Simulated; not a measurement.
**Geometry relaxation of ScPd₃ (part 1 of 2)**

ScPd₃ (Pm-3m, 4 atoms in the cell), computed with DFT LDA, scalar-relativistic, plane waves, PAW, no spin polarisation.

The structure derives from an entry of the Crystallography Open Database. It belongs to a series of runs on one base structure; here: cell and atoms relaxed tightly for response.

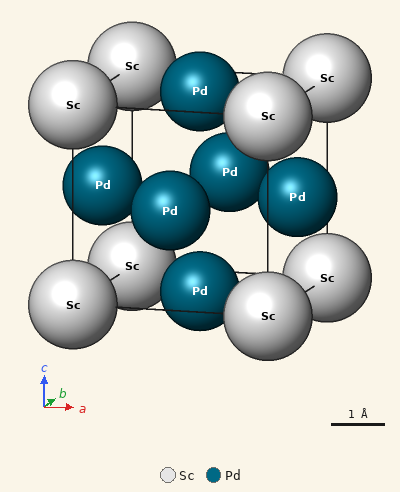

Fig. 1: The input geometry (spheres-only view of the cell of the calculation, seen slightly off an axis). An atom can appear more than once, as a periodic image.

Input:
```yaml
crystal:
  lattice:
    - [3.9021143107, 0.0, 0.0]
    - [0.0, 3.9021143107, 0.0]
    - [0.0, 0.0, 3.9021143107]
  atoms:
    - { symbol: Sc, position: [0.0, 0.0, 0.0] }
    - { symbol: Pd, position: [0.0, 0.5, 0.5] }
    - { symbol: Pd, position: [0.5, 0.0, 0.5] }
    - { symbol: Pd, position: [0.5, 0.5, 0.0] }
basis:
  ecutwfc: 420
kpoints:
  mp_grid: { grid: [12, 12, 12] }
hamiltonian:
  xc: lda
scf:
  occupations: { method: fermi_dirac, width: 0.15 }
output:
  forces: true
  stress: true
  eigenvalues: true
relax:
  adjacent_minimum: "off"
  f_tol: 0.001
  max_steps: 60
  cell: { stress_tol: 0.01 }
```

Machine: 1 thread of Arm Neoverse V1, 24 GiB of memory available, shared host.

Run as:
```bash
dft run input.yaml --threads 1 --pin off --max-ram 3072MiB --backend cpu --events-out ev --progress --plain --runs-dir out
```

Output:
```
band count auto-derived: 40 (N_el = 65.0; filled up to band 33; 39 by the electrons, moments and atoms)
Engine: dft, aarch64-unknown-linux-gnu
Pseudopotentials: kind: paw
Pseudopotential: Sc, paw, valence charge 11, recommended cutoff 420 eV (normal), Sc.paw
Pseudopotential: Pd, paw, valence charge 18, recommended cutoff 420 eV (normal), Pd.paw
Functional definition: SPW92
  exchange = slater_x
  correlation = pw_c
Crystal: 4 atoms, lattice volume = 59.416 Å³
Basis set: ecut = 420 eV, 1189 PW (Γ)
Bands: 40, of which v1, the nominal top of the filled ones, is band 33 counted from 1 (32 counted from 0)
Symmetry: 48 space group operations
Space group: Pm-3m (ITA 221), of the structure as read, at distance tolerance 3.9e-5 Å
k-points: 84 of 1728
Non-local potential: Sc, projectors of the file, l = 0: 3, l = 1: 2, l = 2: 3, l = 3: 1
Non-local potential: Pd, projectors of the file, l = 0: 2, l = 1: 2, l = 2: 2, l = 3: 1
PAW form: soft (Blöchl's): semilocal exchange-correlation on the pseudo side does not see the compensation charge
PAW frozen core: Sc, regenerated for the run's functional, and the local potential with it (the file was generated under x = pbe(κ = 0.804, μ = 0.2195149727645171), c = pbe(β = 0.06672455060314922))
PAW frozen core: Pd, regenerated for the run's functional, and the local potential with it (the file was generated under x = pbe(κ = 0.804, μ = 0.2195149727645171), c = pbe(β = 0.06672455060314922))
PAW one-centre angular grid: Sc, 590 points (default); XC on 64 Gauss nodes
PAW one-centre angular grid: Pd, 590 points (default); XC on 64 Gauss nodes
Initial density: superposition of atomic densities (neutral atoms: chi_scale 0, normalization atom), corrected by the library's trained network
Initial wavefunctions: pseudopotential atomic-orbital guess
Functional: x = slater, c = lda
SCF iter   1: F=—  HF=-22626.490216 eV  |F-HF|=—  |Δ(HF+E_count)|=         —  Δρ=1.86e-2  dr2=2.78e-1  ethr=1.77e-3  ⟨swp⟩=5.0  Hψ=11606  notcnv=0
preconditioner: auto → Kerker (q_TF=auto, 2.769 Å⁻¹)  [metal: Δε(μ)=0.028 eV  Ē_g=9.993 eV  σ=0.150 eV  W_gap=0.05  n_scr=18 (ndim 8)  ℏωp=30.1 eV  f_vac=0.000  D(μ)=2.45/eV (n_scr^D=18)]
SCF iter   2: F=—  HF=-22626.457096 eV  |F-HF|=—  |Δ(HF+E_count)|=   3.31e-2  Δρ=7.50e-3  dr2=5.61e-2  ethr=4.28e-4  ⟨swp⟩=1.0  Hψ=4032  notcnv=0
SCF iter   3: F=—  HF=-22626.449525 eV  |F-HF|=—  |Δ(HF+E_count)|=   7.57e-3  Δρ=1.86e-3  dr2=4.76e-3  ethr=8.62e-5  ⟨swp⟩=1.0  Hψ=3360  notcnv=0
SCF iter   4: F=—  HF=-22626.448707 eV  |F-HF|=—  |Δ(HF+E_count)|=   8.18e-4  Δρ=4.14e-4  dr2=1.48e-4  ethr=7.32e-6  ⟨swp⟩=1.4  Hψ=3406  notcnv=0
SCF iter   5: F=—  HF=-22626.448666 eV  |F-HF|=—  |Δ(HF+E_count)|=   4.13e-5  Δρ=7.05e-5  dr2=1.99e-6  ethr=2.27e-7  ⟨swp⟩=2.0  Hψ=4655  notcnv=0
SCF iter   6: F=—  HF=-22626.448667 eV  |F-HF|=—  |Δ(HF+E_count)|=   1.63e-6  Δρ=8.15e-6  dr2=4.35e-8  ethr=1.54e-10  ⟨swp⟩=3.6  Hψ=14019  notcnv=0
SCF iter   7: F=-22626.448667 eV  HF=-22626.448667 eV  |F-HF|=1.81e-9  |Δ(HF+E_count)|=   8.99e-9  Δρ=2.04e-6  dr2=3.24e-9  ethr=6.69e-11  ⟨swp⟩=2.0  Hψ=10284  notcnv=0
SCF 1 converged in 7 iterations: F = -22626.448667 eV  dr2 = 3.24e-9
  greatest PAW one-centre occupation: 0.998 electrons in one spin orbital (limit 2), on the Sc atom at site 0 (counted from 0), in its partial waves of l = 0
relax step   1: F+E_penalty+E_count = -22626.44866747 eV  Δ(F+E_penalty+E_count) = +0.000e0 eV  max|allowed force component| = 6.211e-29 eV/Å  Δτ_max = 0.0000 Å  P = +0.088 GPa  Ω = 59.416 Å³  (7 SCF iters, dr2 threshold 1.00e-7 eV, accepted)
Crystal: 4 atoms, lattice volume = 59.467 Å³
Initial density: handed on by an earlier stage of this run
Initial wavefunctions: those handed on with the density
iter 1 solved again at ethr=1.62e-7 eV; its pass at ethr=3.10e-3 eV (dr2=1.06e-4 eV) is discarded
SCF iter   1: F=—  HF=-22626.448677 eV  |F-HF|=—  |Δ(HF+E_count)|=         —  Δρ=3.11e-4  dr2=1.11e-4  ethr=1.62e-7  ⟨swp⟩=1.0  Hψ=10206  notcnv=0
preconditioner: auto → Kerker (q_TF=auto, 2.769 Å⁻¹)  [metal: Δε(μ)=0.029 eV  Ē_g=10.081 eV  σ=0.150 eV  W_gap=0.05  n_scr=18 (ndim 8)  ℏωp=30.1 eV  f_vac=0.000  D(μ)=2.26/eV (n_scr^D=18)]
SCF iter   2: F=—  HF=-22626.448672 eV  |F-HF|=—  |Δ(HF+E_count)|=   5.39e-6  Δρ=1.61e-4  dr2=3.52e-5  ethr=1.62e-7  ⟨swp⟩=1.0  Hψ=3360  notcnv=0
SCF iter   3: F=—  HF=-22626.448663 eV  |F-HF|=—  |Δ(HF+E_count)|=   9.14e-6  Δρ=3.32e-5  dr2=1.82e-6  ethr=5.41e-8  ⟨swp⟩=1.1  Hψ=3365  notcnv=0
SCF iter   4: F=—  HF=-22626.448661 eV  |F-HF|=—  |Δ(HF+E_count)|=   2.14e-6  Δρ=7.32e-6  dr2=2.92e-8  ethr=2.80e-9  ⟨swp⟩=1.9  Hψ=3849  notcnv=0
iter 5 did not close the SCF: its close was put off for the readings that it lacked (scf_convergence_deferred on its scf_iter line)
SCF iter   5: F=-22626.448661 eV  HF=-22626.448661 eV  |F-HF|=5.24e-10  |Δ(HF+E_count)|=   4.22e-9  Δρ=1.45e-6  dr2=1.02e-9  ethr=4.49e-11  ⟨swp⟩=2.0  Hψ=4732  notcnv=0
SCF iter   6: F=-22626.448661 eV  HF=-22626.448661 eV  |F-HF|=2.18e-11  |Δ(HF+E_count)|=  1.20e-10  Δρ=2.73e-7  dr2=4.66e-11  ethr=1.57e-12  ⟨swp⟩=1.2  Hψ=8897  notcnv=0
SCF 2 converged in 6 iterations: F = -22626.448661 eV  dr2 = 4.66e-11
relax step   2: F+E_penalty+E_count = -22626.44866066 eV  Δ(F+E_penalty+E_count) = +6.808e-6 eV  max|allowed force component| = 7.626e-29 eV/Å  Δτ_max = 0.0000 Å  P = -0.074 GPa  Ω = 59.467 Å³  energy of the carried Pulay correction = -8.985e-6 eV  (6 SCF iters, dr2 threshold 1.93e-8 eV, accepted)
Crystal: 4 atoms, lattice volume = 59.444 Å³
iter 1 solved again at ethr=3.41e-8 eV; its pass at ethr=3.10e-3 eV (dr2=2.22e-5 eV) is discarded
SCF iter   1: F=—  HF=-22626.448672 eV  |F-HF|=—  |Δ(HF+E_count)|=         —  Δρ=1.43e-4  dr2=2.32e-5  ethr=3.41e-8  ⟨swp⟩=1.0  Hψ=10200  notcnv=0
preconditioner: auto → Kerker (q_TF=auto, 2.769 Å⁻¹)  [metal: Δε(μ)=0.029 eV  Ē_g=10.080 eV  σ=0.150 eV  W_gap=0.05  n_scr=18 (ndim 8)  ℏωp=30.1 eV  f_vac=0.000  D(μ)=2.27/eV (n_scr^D=18)]
SCF iter   2: F=—  HF=-22626.448675 eV  |F-HF|=—  |Δ(HF+E_count)|=   2.47e-6  Δρ=7.38e-5  dr2=7.38e-6  ethr=3.41e-8  ⟨swp⟩=1.0  Hψ=3360  notcnv=0
SCF iter   3: F=—  HF=-22626.448670 eV  |F-HF|=—  |Δ(HF+E_count)|=   4.38e-6  Δρ=1.52e-5  dr2=3.85e-7  ethr=1.13e-8  ⟨swp⟩=1.1  Hψ=3365  notcnv=0
iter 4 did not close the SCF: its close was put off for the readings that it lacked (scf_convergence_deferred on its scf_iter line)
SCF iter   4: F=-22626.448670 eV  HF=-22626.448670 eV  |F-HF|=3.22e-9  |Δ(HF+E_count)|=   6.98e-8  Δρ=3.36e-6  dr2=6.17e-9  ethr=5.93e-10  ⟨swp⟩=1.9  Hψ=3844  notcnv=0
iter 5 did not close the SCF: its close was put off for the readings that it lacked (scf_convergence_deferred on its scf_iter line)
SCF iter   5: F=-22626.448670 eV  HF=-22626.448670 eV  |F-HF|=1.09e-10  |Δ(HF+E_count)|=  9.60e-10  Δρ=6.64e-7  dr2=2.18e-10  ethr=9.50e-12  ⟨swp⟩=2.0  Hψ=4729  notcnv=0
SCF iter   6: F=-22626.448670 eV  HF=-22626.448670 eV  |F-HF|=3.64e-12  |Δ(HF+E_count)|=  2.18e-11  Δρ=1.26e-7  dr2=9.98e-12  ethr=1.00e-12  ⟨swp⟩=1.7  Hψ=7561  notcnv=0
SCF 3 converged in 6 iterations: F = -22626.448670 eV  dr2 = 9.98e-12
relax step   3: F+E_penalty+E_count = -22626.44867031 eV  Δ(F+E_penalty+E_count) = -9.649e-6 eV  max|allowed force component| = 1.479e-29 eV/Å  Δτ_max = 0.0000 Å  P = -0.000 GPa  Ω = 59.444 Å³  energy of the carried Pulay correction = -4.866e-6 eV  (6 SCF iters, dr2 threshold 1.38e-8 eV, accepted)
Initial wavefunctions: pseudopotential atomic-orbital guess (no wavefunctions were taken with the density)
iter 1 solved again at ethr=1.26e-8 eV; its pass at ethr=3.10e-3 eV (dr2=8.18e-6 eV) is discarded
SCF iter   1: F=—  HF=-22626.448673 eV  |F-HF|=—  |Δ(HF+E_count)|=         —  Δρ=3.70e-7  dr2=2.78e-11  ethr=1.26e-8  ⟨swp⟩=3.7  Hψ=20545  notcnv=0
eigensolver tolerance schedule: the retry pair's looser diagonalisation over-reported the residual by 294415.23 of it (diagonalisation noise at an unbounded share of the residual, at the tolerance the schedule requests for it); recorded, not acted on — ethr = c·dr2/N_el stays at c = 1.0e-1
preconditioner: auto → Kerker (q_TF=auto, 2.769 Å⁻¹)  [metal: Δε(μ)=0.029 eV  Ē_g=10.081 eV  σ=0.150 eV  W_gap=0.05  n_scr=18 (ndim 8)  ℏωp=30.1 eV  f_vac=0.000  D(μ)=2.27/eV (n_scr^D=18)]
SCF iter   2: F=—  HF=-22626.448674 eV  |F-HF|=—  |Δ(HF+E_count)|=   5.32e-7  Δρ=1.56e-7  dr2=7.05e-12  ethr=1.00e-12  ⟨swp⟩=2.9  Hψ=6990  notcnv=0
SCF iter   3: F=—  HF=-22626.448674 eV  |F-HF|=—  |Δ(HF+E_count)|=    0.00e0  Δρ=1.01e-7  dr2=3.40e-12  ethr=1.00e-12  ⟨swp⟩=1.0  Hψ=3360  notcnv=0
iter 4 did not close the SCF: its close was put off for the readings that it lacked (scf_convergence_deferred on its scf_iter line)
SCF iter   4: F=-22626.448674 eV  HF=-22626.448674 eV  |F-HF|=7.28e-12  |Δ(HF+E_count)|=    0.00e0  Δρ=3.15e-8  dr2=3.77e-13  ethr=1.00e-12  ⟨swp⟩=1.0  Hψ=3360  notcnv=0
iter 5 did not close the SCF: its close was put off for the readings that it lacked (scf_convergence_deferred on its scf_iter line)
SCF iter   5: F=-22626.448674 eV  HF=-22626.448674 eV  |F-HF|=7.28e-12  |Δ(HF+E_count)|=  7.28e-12  Δρ=1.42e-8  dr2=5.75e-14  ethr=1.00e-12  ⟨swp⟩=1.0  Hψ=3360  notcnv=0
iter 6 did not close the SCF: its close was put off for the readings that it lacked (scf_convergence_deferred on its scf_iter line)
SCF iter   6: F=-22626.448674 eV  HF=-22626.448674 eV  |F-HF|=0.00e0  |Δ(HF+E_count)|=  7.28e-12  Δρ=5.85e-9  dr2=9.38e-15  ethr=1.00e-12  ⟨swp⟩=1.0  Hψ=3360  notcnv=0
iter 7 did not close the SCF: its close was put off for the readings that it lacked (scf_convergence_deferred on its scf_iter line)
SCF iter   7: F=-22626.448674 eV  HF=-22626.448674 eV  |F-HF|=7.28e-12  |Δ(HF+E_count)|=    0.00e0  Δρ=2.70e-9  dr2=1.97e-15  ethr=1.00e-12  ⟨swp⟩=1.0  Hψ=3360  notcnv=0
SCF iter   8: F=-22626.448674 eV  HF=-22626.448674 eV  |F-HF|=7.28e-12  |Δ(HF+E_count)|=  7.28e-12  Δρ=7.45e-10  dr2=1.53e-16  ethr=1.00e-12  ⟨swp⟩=1.3  Hψ=7129  notcnv=0
SCF 4 converged in 8 iterations: F = -22626.448674 eV  dr2 = 1.53e-16
relax step   4: F+E_penalty+E_count = -22626.44867386 eV  Δ(F+E_penalty+E_count) = -3.555e-6 eV  max|allowed force component| = 2.528e-29 eV/Å  Δτ_max = 0.0000 Å  P = +0.000 GPa  Ω = 59.444 Å³  stress off target by 2.71e-5 GPa  SCF on the basis re-selected at this cell (its energy is not comparable with the rows above)  (8 SCF iters)
```

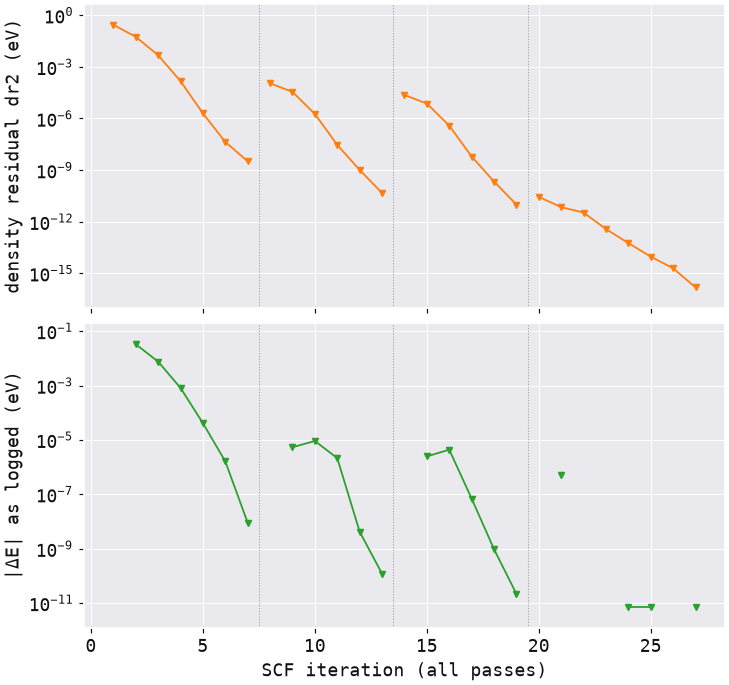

Fig. 2: Convergence of the self-consistent field: density residual dr2 and size of the energy change against the SCF iteration. The dotted lines part the SCF passes of the relaxation: geometry steps, rejected trials and re-solves on a re-selected basis. The passes take 7, 6, 6 and 8 iterations.
